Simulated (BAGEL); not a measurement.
# HF/3-21G (density fitting with qzvpp-jkfit) run of H2CO (formaldehyde)

Aim: the vertical ionisation energy of H2CO (formaldehyde) at HF/3-21G (density fitting with qzvpp-jkfit), from 2 runs. 

The results are computed with BAGEL 1.2.2.

**What was measured.**

NIST CCCBDB quotes, for the gas: vertical ionisation energy 10.88 eV; dipole moment 2.33 D.

The runs below are set against these values where they give the same quantity.

## Step 1: The molecule

H2CO: 4 atoms, total charge 0, spin state singlet. SMILES: `C=O`. Geometry: relaxed at PBE0-D4/def2-TZVP.

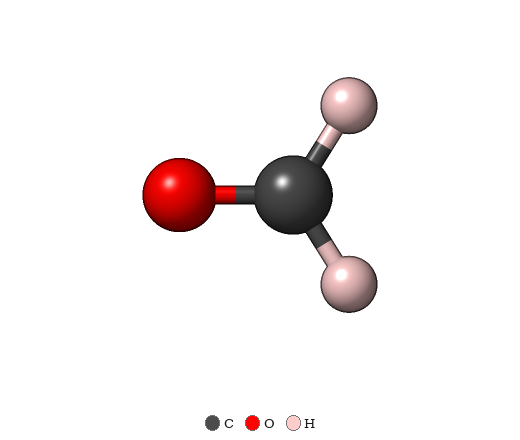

Viewed from a chosen angle; carbon dark grey, oxygen red, hydrogen pink.

## Step 2: The energy at HF/3-21G (density fitting with qzvpp-jkfit)

Contents of job.json:

```json
{ "bagel" : [

{
  "title" : "molecule",
  "basis" : "3-21g",
  "df_basis" : "qzvpp-jkfit",
  "angstrom" : true,
  "geometry" : [
    { "atom" : "C", "xyz" : [   -0.002800,   -0.002200,   -0.003300 ] },
    { "atom" : "O", "xyz" : [    0.692000,    0.544400,    0.801300 ] },
    { "atom" : "H", "xyz" : [   -0.544800,    0.559700,   -0.790500 ] },
    { "atom" : "H", "xyz" : [   -0.144300,   -1.101900,   -0.007500 ] }
  ]
},
{
  "title" : "hf"
},
{
  "title" : "print",
  "file" : "orbitals.molden",
  "orbitals" : true
}

]}
```

Run with:

```bash
$ BAGEL_NUM_THREADS=1 BAGEL job.json > job.out
```

Log:

```text
* using 1 threads per process

  ===============================================================
  ===============================================================

  *** Geometry ***

  { "atom" : "C", "xyz" : [     -0.005291,     -0.004157,     -0.006236 ] },
  { "atom" : "O", "xyz" : [      1.307690,      1.028767,      1.514238 ] },
  { "atom" : "H", "xyz" : [     -1.029523,      1.057680,     -1.493829 ] },
  { "atom" : "H", "xyz" : [     -0.272687,     -2.082289,     -0.014173 ] },

  Number of auxiliary basis functions:      188

  Since a DF basis is specified, we compute 2- and 3-index integrals:
    o Being stored without compression. Storage requirement is 0.001 GB

  Number of basis functions:       22
  Number of electrons      :       16

    * METHOD: MOLECULE                             0.02

  *** RHF ***

  === Nuclear Repulsion ===
    31.4580731864

      * DIIS with orbital gradients will be used.

  === RHF iteration (3-21g) ===
      0       -113.11094709          0.05313740           0.00
      1       -113.15698222          0.04458614           0.00
      2       -113.21907208          0.00362500           0.00
      3       -113.22036047          0.00123864           0.00
      4       -113.22058290          0.00037749           0.00
      5       -113.22059875          0.00009657           0.00
      6       -113.22059927          0.00002248           0.00
      7       -113.22059931          0.00000373           0.00
      8       -113.22059931          0.00000052           0.00
      9       -113.22059931          0.00000013           0.00
     10       -113.22059931          0.00000003           0.00
     11       -113.22059931          0.00000000           0.00
    * SCF iteration converged.

    * Permanent dipole moment:
           (    0.593174,     0.466597,     0.686905) a.u.

    * METHOD: HF                                   0.04

    * METHOD: PRINT                                0.00

  ===============================================================
```

It took 0.22 s on 1 thread of Arm Neoverse V2, shared host.

## Step 3: The doublet cation at the same level

Contents of input.json:

```json
{ "bagel": [

{
  "title": "molecule",
  "basis": "3-21g",
  "df_basis": "qzvpp-jkfit",
  "angstrom": "true",
  "geometry": [
    { "atom": "C", "xyz": [   -0.002800,   -0.002200,   -0.003300 ] },
    { "atom": "O", "xyz": [    0.692000,    0.544400,    0.801300 ] },
    { "atom": "H", "xyz": [   -0.544800,    0.559700,   -0.790500 ] },
    { "atom": "H", "xyz": [   -0.144300,   -1.101900,   -0.007500 ] }
  ]
},
{ "title": "uhf", "charge": 1, "nopen": 1 },
{ "title": "print", "file": "orbitals.molden", "orbitals": "true" }

]}
```

Run with:

```bash
$ BAGEL_NUM_THREADS=1 BAGEL input.json > input.out
```

Log:

```text
* using 1 threads per process

  ===============================================================
  ===============================================================

  *** Geometry ***

  { "atom" : "C", "xyz" : [     -0.005291,     -0.004157,     -0.006236 ] },
  { "atom" : "O", "xyz" : [      1.307690,      1.028767,      1.514238 ] },
  { "atom" : "H", "xyz" : [     -1.029523,      1.057680,     -1.493829 ] },
  { "atom" : "H", "xyz" : [     -0.272687,     -2.082289,     -0.014173 ] },

  Number of auxiliary basis functions:      188

  Since a DF basis is specified, we compute 2- and 3-index integrals:
    o Being stored without compression. Storage requirement is 0.001 GB

  Number of basis functions:       22
  Number of electrons      :       16

    * METHOD: MOLECULE                             0.02

  *** Open-shell HF ***

  === Nuclear Repulsion ===
    31.4580731864

      * DIIS with orbital gradients will be used.

  === UHF iteration (3-21g) ===
      0       -112.73137178          0.09341791           0.00
      1       -112.79682938          0.08774693           0.00
      2       -112.82809988          0.06871878           0.00
      3       -112.86817882          0.01021704           0.00
      4       -112.87439822          0.00411865           0.00
      5       -112.87577607          0.00088750           0.00
      6       -112.87597554          0.00039562           0.00
      7       -112.87608363          0.00010170           0.00
      8       -112.87612880          0.00010645           0.00
      9       -112.87613209          0.00009787           0.00
     10       -112.87615365          0.00009024           0.00
     11       -112.87626168          0.00006626           0.00
     12       -112.87627253          0.00004797           0.00
     13       -112.87626969          0.00013175           0.00
     14       -112.87627541          0.00002886           0.00
     15       -112.87627540          0.00000381           0.00
     16       -112.87627542          0.00000085           0.00
     17       -112.87627542          0.00000081           0.00
     18       -112.87627543          0.00000069           0.00
     19       -112.87627543          0.00000053           0.00
     20       -112.87627543          0.00000023           0.00
     21       -112.87627543          0.00000005           0.00
     22       -112.87627543          0.00000003           0.00
     23       -112.87627543          0.00000001           0.00
    * SCF iteration converged.

    * S^2 (UHF) is 0.7999

    * Permanent dipole moment:
           (    0.785582,     0.618049,     0.909695) a.u.

    * METHOD: UHF                                  0.09

    * METHOD: PRINT                                0.00

  ===============================================================
```

It took 0.28 s on 1 thread of Arm Neoverse V2, shared host.

## Step 4: What came out

Level: HF/3-21G (density fitting with qzvpp-jkfit).

```
                                          quantity          value
                        singlet H2CO: total energy  -113.22060 Eh
                       singlet H2CO: dipole moment         2.59 D
                         singlet H2CO: HOMO energy      -11.68 eV
                         singlet H2CO: LUMO energy        4.10 eV
                       singlet H2CO: HOMO–LUMO gap       15.78 eV
                      doublet cation: total energy  -112.87628 Eh
                              doublet cation: ⟨S²⟩          0.800
vertical ionisation energy (to the doublet cation)       9.370 eV
```

In words: Removing an electron at fixed nuclei costs 9.37 eV (904 kJ/mol). The negative HOMO energy of the first species, 11.68 eV, lies 2.31 eV above that difference. The measured vertical value is 10.88 eV (NIST CCCBDB): this level is 1.51 eV (14 %) too low. At HF/3-21G: The measured dipole moment is 2.33 D (NIST CCCBDB); the computed value is 0.26 D (11 %) too high.
